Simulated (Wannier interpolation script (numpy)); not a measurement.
# MnPt₃: anomalous Hall effect against filling

MnPt₃ (space group Pm3̄m, No. 221); a = 3.900 Å. The ferromagnetic state has a spin moment of 4.19 μB a primitive cell. Bands with spin–orbit coupling from PBE in the unnamed code were turned into Wannier functions on 4 × 4 × 4 k-points and interpolated to 64 × 64 × 64 for the sum, with Fermi occupations at 300 K. Moments lie along a body diagonal of the cube. The conductivity is counted along the magnetisation, which points against the majority spins.

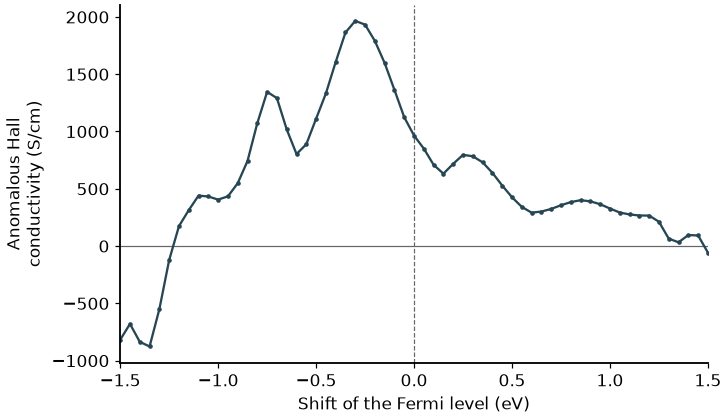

## Exercises

1. What anomalous Hall conductivity does the plot give for the neutral crystal?
2. Does the sign change within the plot, and where?
3. Would a small change of filling matter?

## Answers

1. 964 S/cm.
2. Yes, at about −1.25 and +1.50 eV.
3. Yes: within ±0.1 eV the value runs from 708 to 1360 S/cm.

Quantum ESPRESSO, with its own potentials, gives 966 S/cm for the same cell. Small kinks in the curve can come from the finite mesh. The bands are held fixed while the Fermi level moves. Only the intrinsic part is computed, which comes from the bands of the perfect crystal; scattering at impurities adds to it in experiment.

Run time: 7.5 min on 8 threads of Arm Neoverse N1, shared host (Wannier interpolation script, sums over meshes up to 64×64×64, PBE, spin-orbit, MnPt3, 4 atoms, k-mesh 4×4×4, cutoff 1040 eV). The earlier runs whose files it reads are not counted.
